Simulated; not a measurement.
# The band structure of AlN

AlN, cubic, space group F4̄3m (No. 216), a = 4.368 Å. The plot shows bands taken from a PBE calculation by the program (a plane-wave cutoff of 420 eV and 10 × 10 × 10 k-points). Dots are the computed points. Zero is the top of the valence band.

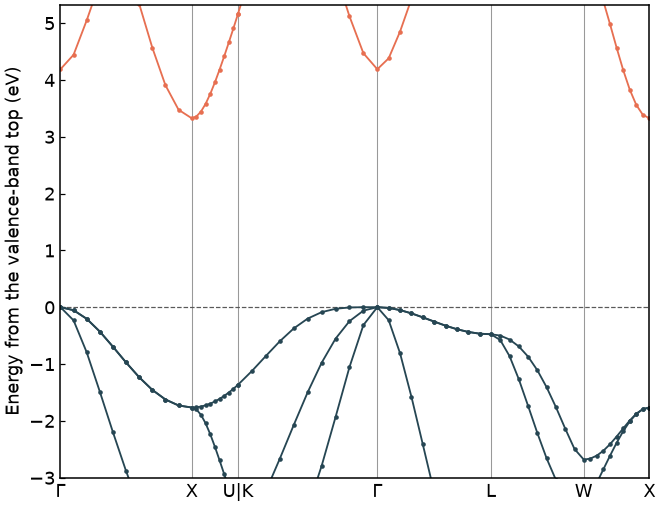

**Where on the path is the highest filled state?** At Γ.

**Where does the lowest empty state lie?** At X.

**Is the gap on this path direct, and how large is it?** Indirect, 3.32 eV; the smallest vertical gap is 4.19 eV.

Gaps from PBE tend to fall short of measured ones, often by a third or more. AlN normally takes another structure (P6₃mc).

Measured cost: 7.9 s on 1 × NVIDIA H100 80GB HBM3 (shared by up to 6 runs) with 3 threads of AMD EPYC 7R13 (Zen 3), shared host (SCF and bands, PBE, AlN, 2 atoms, k-mesh 10×10×10, cutoff 420 eV).
